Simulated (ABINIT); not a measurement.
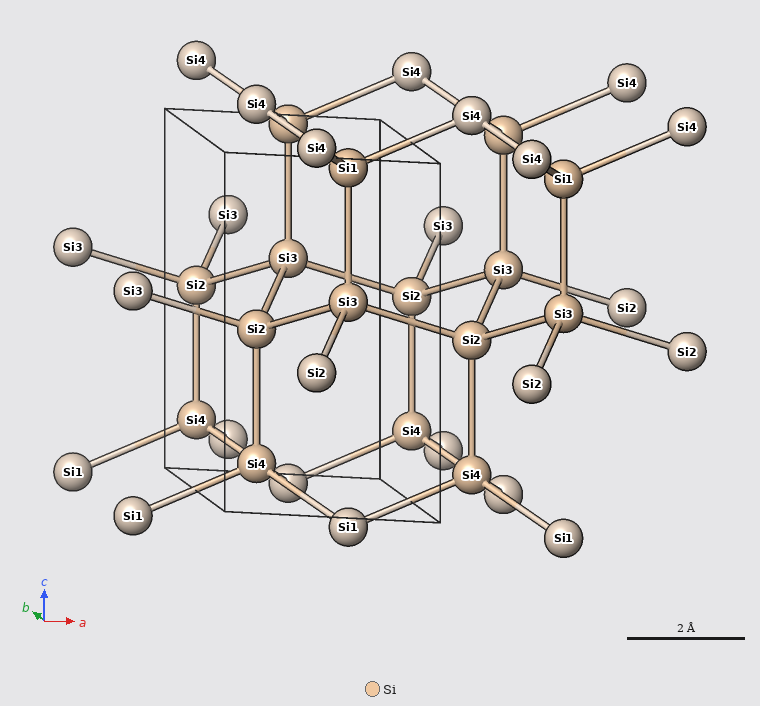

Fig. 1: The input geometry (ball-and-stick view of the cell of the calculation, repeated 2 × 2 × 1, seen slightly off an axis; neighbours outside the cell are drawn fainter; atoms are numbered from 1 in the order of the input). An atom can appear more than once, as a periodic image. Near neighbours in the periodic cell (some may lie outside the picture): Si has 4 Si at 2.33 to 2.35 Å.

## Phonons q calculation, with input and output: Si (part 1 of 2)

- system: Si (4 atoms in the cell)
- method: Kohn-Sham DFT of a periodic cell, LDA, PseudoDojo NC SR LDA v0.4.1 standard, no spin polarisation (ABINIT 10.8.3)

The structure derives from a Materials Project entry.

**The input**
```
# Datasets
ndtset 2

# Pseudopotentials
pp_dirpath "./"
pseudos "Si.upf"

# Structure
acell 3*1.0
rprim
     7.1792879809     0.0000000000     0.0000000000
    -3.5896439999     6.2174457860     0.0000000000
     0.0000000000     0.0000000000    11.8618629084
ntypat 1
znucl 14
natom 4
typat 1 1 1 1
chkprim 0
chksymtnons 0
tolsym 1.0e-6
xred
            2/3            1/3   0.9370749300
            1/3            2/3   0.4370749300
            2/3            1/3   0.5629250700
            1/3            2/3   0.0629250700

# Plane-wave basis
ecut 435.382180 eV
ecutsm 0.5

# k points
ngkpt 6 6 4
nshiftk 1
shiftk 0.0 0.0 0.5

# Exchange and correlation
ixc 7

# Bands and occupations
nband 8
occopt 1

# SCF cycle
nstep 80
diemac 6.0

# Output
prteig 0
prtebands 0
prtwf 0
prtden 0
prtpot 0

# Dataset 1: ground state
kptopt1 1
tolvrs1 1.0e-15
prtwf1 1

# Dataset 2: atomic displacements at q = 0.5 0.0 0.5
rfphon2 1
rfatpol2 1 4
rfdir2 1 1 1
getwfk2 1
kptopt2 3
nqpt2 1
qpt2 1/2 0.0 1/2
tolvrs2 1.0e-8
```

Run on 1 thread of Intel Xeon (Sapphire Rapids), 32 GiB of memory available, shared host.

Launch command:
```bash
abinit run.abi > log 2>&1
```

**The program's output**
```
.Version 10.8.3 of ABINIT
 DATASET    1 : space group P6_3/m m c (#194); Bravais hP (primitive hexag.)
================================================================================
 Values of the parameters that define the memory need for DATASET  1.
     intxc =       0    ionmov =       0      iscf =       7    lmnmax =       6
     lnmax =       6     mgfft =      45  mpssoang =       3    mqgrid =    3001
     natom =       4  nloc_mem =       1    nspden =       1   nspinor =       1
    nsppol =       1      nsym =      24    n1xccc =    2501    ntypat =       1
    occopt =       1   xclevel =       1
       mpw =        1647          nfft =       32805          nkpt =          14
================================================================================
================================================================================

 DATASET    2 : space group P6_3/m m c (#194); Bravais hP (primitive hexag.)
================================================================================
 Values of the parameters that define the memory need for DATASET  2 (RF).
     intxc =       0      iscf =       7    lmnmax =       6     lnmax =       6
     mgfft =      45  mpssoang =       3    mqgrid =    3001     natom =       4
  nloc_mem =       1    nspden =       1   nspinor =       1    nsppol =       1
      nsym =      24    n1xccc =    2501    ntypat =       1    occopt =       1
   xclevel =       1
      nfft =       32805          nkpt =         144
================================================================================
================================================================================

--------------------------------------------------------------------------------
------------- Echo of variables that govern the present computation ------------
--------------------------------------------------------------------------------
 -outvars: echo values of preprocessed input variables --------
            acell      1.0000000000E+00  1.0000000000E+00  1.0000000000E+00 Bohr
              amu      2.80855000E+01
          chkprim           0
      chksymtnons           0
           diemac      6.00000000E+00
             ecut      1.60000000E+01 Hartree
           ecutsm      5.00000000E-01 Hartree
           getwfk1          0
           getwfk2          1
              ixc           7
           jdtset        1    2
                       outvar_i_n : Printing only first  50 k-points.
           kptopt1          1
           kptopt2          3
         kptrlatt        6    0    0      0    6    0      0    0    4
          kptrlen      4.30757279E+01
            natom           4
            nband1          8
            nband2          8
           ndtset           2
            ngfft          27      27      45
             nkpt1         14
             nkpt2        144
             nqpt1          0
             nqpt2          1
            nstep          80
             nsym          24
           ntypat           1
        optdriver1          0
        optdriver2          1
           prtden           0
        prtebands           0
           prteig           0
            prtwf1          1
            prtwf2          0
              qpt1     0.00000000E+00  0.00000000E+00  0.00000000E+00
              qpt2     5.00000000E-01  0.00000000E+00  5.00000000E-01
           rfphon1          0
           rfphon2          1
            rprim      7.1792879809E+00  0.0000000000E+00  0.0000000000E+00
                      -3.5896439999E+00  6.2174457860E+00  0.0000000000E+00
                       0.0000000000E+00  0.0000000000E+00  1.1861862908E+01
           shiftk      0.00000000E+00  0.00000000E+00  5.00000000E-01
          spgroup         194
           tolsym      1.00000000E-06
           tolvrs1     1.00000000E-15
           tolvrs2     1.00000000E-08
            typat      1  1  1  1
                       outvars : Printing only first  50 k-points.
           xangst      1.8995577920E+00  1.0967102059E+00  5.8820451293E+00
                      -3.3338164592E-09  2.1934204118E+00  2.7435313664E+00
                       1.8995577920E+00  1.0967102059E+00  3.5334961593E+00
                      -3.3338164592E-09  2.1934204118E+00  3.9498239645E-01
            xcart      3.5896439873E+00  2.0724819287E+00  1.1115454355E+01
                      -6.3000000620E-09  4.1449638573E+00  5.1845229004E+00
                       3.5896439873E+00  2.0724819287E+00  6.6773400080E+00
                      -6.3000000620E-09  4.1449638573E+00  7.4640855384E-01
             xred      6.6666666667E-01  3.3333333333E-01  9.3707493000E-01
                       3.3333333333E-01  6.6666666667E-01  4.3707493000E-01
                       6.6666666667E-01  3.3333333333E-01  5.6292507000E-01
                       3.3333333333E-01  6.6666666667E-01  6.2925070000E-02
            znucl       14.00000

================================================================================

 chkinp: Checking input parameters for consistency, jdtset=   1.

 chkinp: Checking input parameters for consistency, jdtset=   2.

================================================================================
== DATASET  1 ==================================================================

--- !DatasetInfo
iteration_state: {dtset: 1, }
dimensions: {natom: 4, nkpt: 14, mband: 8, nsppol: 1, nspinor: 1, nspden: 1, mpw: 1647, }
cutoff_energies: {ecut:  16.0, pawecutdg:  -1.0, }
electrons: {nelect:   1.60000000E+01, charge:   0.00000000E+00, occopt:   1.00000000E+00, tsmear:   1.00000000E-02, }
meta: {optdriver: 0, ionmov: 0, optcell: 0, iscf: 7, paral_kgb: 0, }
...

 Exchange-correlation functional for the present dataset will be:
  LDA: Perdew-Wang 92 LSD fit to Ceperley-Alder data - ixc=7
  J.P.Perdew and Y.Wang, PRB 45, 13244 (1992)

 Real(R)+Recip(G) space primitive vectors, cartesian coordinates (Bohr,Bohr^-1):
 R(1)=  7.1792880  0.0000000  0.0000000  G(1)=  0.1392896  0.0804189  0.0000000
 R(2)= -3.5896440  6.2174458  0.0000000  G(2)=  0.0000000  0.1608378  0.0000000
 R(3)=  0.0000000  0.0000000 11.8618629  G(3)=  0.0000000  0.0000000  0.0843038
 Unit cell volume ucvol=  5.2947600E+02 bohr^3
 Angles (23,13,12)=  9.00000000E+01  9.00000000E+01  1.20000000E+02 degrees

 getcut: wavevector=  0.0000  0.0000  0.0000  ngfft=  27  27  45
         ecut(hartree)=     16.000   => boxcut(ratio)=   2.01324

--- Pseudopotential description ------------------------------------------------
- pspini: atom type   1  psp file is ./Si.upf
  14.00000   4.00000  180309                  znucl, zion, pspdat
12 -1012 2 -1 1510                            pspcod,pspxc,lmax,lloc,mmax
     nproj     2     2     2

   4.26882533E+02                                ecore*ucvol(ha*bohr**3)
--------------------------------------------------------------------------------

================================================================================

--- !BeginCycle
iteration_state: {dtset: 1, }
solver: {iscf: 7, nstep: 80, nline: 4, wfoptalg: 0, }
tolerances: {tolvrs: 1.00E-15, }
...

     iter   Etot(hartree)      deltaE(h)  residm     vres2
 ETOT  1  -17.030319103666    -1.703E+01 3.132E-02 1.526E+01
 ETOT  2  -17.048073179188    -1.775E-02 1.471E-04 1.772E-01
 ETOT  3  -17.048115906925    -4.273E-05 1.061E-05 6.311E-03
 ETOT  4  -17.048117265305    -1.358E-06 1.982E-06 1.186E-04
 ETOT  5  -17.048117327555    -6.225E-08 1.370E-07 2.277E-06
 ETOT  6  -17.048117332778    -5.223E-09 2.651E-08 1.332E-08
 ETOT  7  -17.048117333341    -5.624E-10 1.835E-09 4.979E-11
 ETOT  8  -17.048117333407    -6.622E-11 3.621E-10 3.531E-13
 ETOT  9  -17.048117333415    -7.919E-12 2.382E-11 1.394E-13
 ETOT 10  -17.048117333416    -9.557E-13 4.119E-12 3.707E-15
 ETOT 11  -17.048117333416    -4.619E-14 2.439E-13 1.456E-15
 ETOT 12  -17.048117333416    -1.599E-13 5.326E-14 3.847E-17

 At SCF step   12       vres2   =  3.85E-17 < tolvrs=  1.00E-15 =>converged.

 Cartesian components of stress tensor (hartree/bohr^3)
  sigma(1 1)= -4.84697781E-07  sigma(3 2)=  0.00000000E+00
  sigma(2 2)= -4.84704370E-07  sigma(3 1)=  0.00000000E+00
  sigma(3 3)=  5.62227851E-07  sigma(2 1)=  2.31364826E-12

--- !ResultsGS
iteration_state: {dtset: 1, }
comment   : Summary of ground state results
lattice_vectors:
- [  7.1792880,   0.0000000,   0.0000000, ]
- [ -3.5896440,   6.2174458,   0.0000000, ]
- [  0.0000000,   0.0000000,  11.8618629, ]
lattice_lengths: [   7.17929,    7.17929,   11.86186, ]
lattice_angles: [ 90.000,  90.000, 120.000, ] # degrees, (23, 13, 12)
lattice_volume:   5.2947600E+02
convergence: {deltae: -1.599E-13, res2:  3.847E-17, residm:  5.326E-14, diffor: null, }
etotal    :  -1.70481173E+01
entropy   :   0.00000000E+00
fermie    :   1.85379992E-01
cartesian_stress_tensor: # hartree/bohr^3
- [ -4.84697781E-07,   2.31364826E-12,   0.00000000E+00, ]
- [  2.31364826E-12,  -4.84704370E-07,   0.00000000E+00, ]
- [  0.00000000E+00,   0.00000000E+00,   5.62227851E-07, ]
pressure_GPa:   3.9932E-03
xred      :
- [  6.6667E-01,   3.3333E-01,   9.3707E-01, Si]
- [  3.3333E-01,   6.6667E-01,   4.3707E-01, Si]
- [  6.6667E-01,   3.3333E-01,   5.6293E-01, Si]
- [  3.3333E-01,   6.6667E-01,   6.2925E-02, Si]
cartesian_forces: # hartree/bohr
- [  2.64040423E-26,   9.70096971E-27,   4.40582361E-05, ]
- [ -1.68025724E-26,  -4.15755846E-27,   4.40582361E-05, ]
- [ -1.20018374E-26,  -1.38585283E-27,  -4.40582361E-05, ]
- [  2.40036748E-27,  -4.15755843E-27,  -4.40582361E-05, ]
force_length_stats: {min:   4.40582361E-05, max:   4.40582361E-05, mean:   4.40582361E-05, }
...

 Integrated electronic density in atomic spheres:
 ------------------------------------------------
 Atom  Sphere_radius  Integrated_density
    1        2.00000          1.79527612
    2        2.00000          1.79752763
    3        2.00000          1.79752763
    4        2.00000          1.79527612
================================================================================

 ----iterations are completed or convergence reached----

 Mean square residual over all n,k,spin=   64.716E-17; max=  53.261E-15
 reduced coordinates (array xred) for    4 atoms
       0.666666666667      0.333333333333      0.937074930000
       0.333333333333      0.666666666667      0.437074930000
       0.666666666667      0.333333333333      0.562925070000
       0.333333333333      0.666666666667      0.062925070000
 rms dE/dt=  3.0173E-04; max dE/dt=  5.2261E-04; dE/dt below (all hartree)
    1      -0.000000000000     -0.000000000000     -0.000522612757
    2       0.000000000000     -0.000000000000     -0.000522612757
    3       0.000000000000     -0.000000000000      0.000522612757
    4       0.000000000000     -0.000000000000      0.000522612757

 cartesian coordinates (angstrom) at end:
    1      1.89955779204546     1.09671020591468     5.88204512927444
    2     -0.00000000333382     2.19342041182935     2.74353136641321
    3      1.89955779204546     1.09671020591468     3.53349615930924
    4     -0.00000000333382     2.19342041182935     0.39498239644801

 cartesian forces (hartree/bohr) at end:
    1      0.00000000000000     0.00000000000000     0.00004405823615
    2     -0.00000000000000    -0.00000000000000     0.00004405823615
    3     -0.00000000000000    -0.00000000000000    -0.00004405823615
    4      0.00000000000000    -0.00000000000000    -0.00004405823615
 frms,max,avg= 2.5437035E-05 4.4058236E-05   0.000E+00  0.000E+00  0.000E+00 h/b

 cartesian forces (eV/Angstrom) at end:
    1      0.00000000000000     0.00000000000000     0.00226556559364
    2     -0.00000000000000    -0.00000000000000     0.00226556559364
    3     -0.00000000000000    -0.00000000000000    -0.00226556559364
    4      0.00000000000000    -0.00000000000000    -0.00226556559364
 frms,max,avg= 1.3080249E-03 2.2655656E-03   0.000E+00  0.000E+00  0.000E+00 e/A
 length scales=  1.000000000000  1.000000000000  1.000000000000 bohr
              =  0.529177210544  0.529177210544  0.529177210544 angstroms
 Fermi (or HOMO) energy (hartree) =   0.18538   Average Vxc (hartree)=  -0.34964
 Eigenvalues (hartree) for nkpt=  14  k points:
 kpt#   1, nband=  8, wtk=  0.01389, kpt=  0.0000  0.0000  0.1250 (reduced coord)
  -0.26393   -0.18695   -0.07051    0.13351    0.13351    0.15621    0.18538    0.18538
 prteigrs : prtvol=0 or 1, do not print more k-points.

--- !EnergyTerms
iteration_state     : {dtset: 1, }
comment             : Components of total free energy in Hartree
kinetic             :  6.21389073907367E+00
hartree             :  1.10179916174683E+00
xc                  : -6.22260146379499E+00
Ewald energy        : -1.68889775224437E+01
psp_core            :  8.06235845376606E-01
local_psp           : -4.69310381627225E+00
non_local_psp       :  2.63463972289784E+00
total_energy        : -1.70481173334160E+01
total_energy_eV     : -4.63902905526386E+02
band_energy         : -1.45240559505616E-01
...

 Cartesian components of stress tensor (hartree/bohr^3)
  sigma(1 1)= -4.84697781E-07  sigma(3 2)=  0.00000000E+00
  sigma(2 2)= -4.84704370E-07  sigma(3 1)=  0.00000000E+00
  sigma(3 3)=  5.62227851E-07  sigma(2 1)=  2.31364826E-12

-Cartesian components of stress tensor (GPa)         [Pressure=  3.9932E-03 GPa]
- sigma(1 1)= -1.42603011E-02  sigma(3 2)=  0.00000000E+00
- sigma(2 2)= -1.42604949E-02  sigma(3 1)=  0.00000000E+00
- sigma(3 3)=  1.65413145E-02  sigma(2 1)=  6.80698818E-08

================================================================================
== DATASET  2 ==================================================================

--- !DatasetInfo
iteration_state: {dtset: 2, }
dimensions: {natom: 4, nkpt: 144, mband: 8, nsppol: 1, nspinor: 1, nspden: 1, mpw: 1647, }
cutoff_energies: {ecut:  16.0, pawecutdg:  -1.0, }
electrons: {nelect:   1.60000000E+01, charge:   0.00000000E+00, occopt:   1.00000000E+00, tsmear:   1.00000000E-02, }
meta: {optdriver: 1, rfphon: 1, }
...

 mkfilename : getwfk/=0, take file _WFK from output of DATASET   1.

 Exchange-correlation functional for the present dataset will be:
  LDA: Perdew-Wang 92 LSD fit to Ceperley-Alder data - ixc=7
  J.P.Perdew and Y.Wang, PRB 45, 13244 (1992)
```

Time and hardware: the ABINIT run behind this took 2.2 min (wall time) on one thread of Intel Xeon Platinum 8488C (Sapphire Rapids). The machine was shared, so the time is rough.
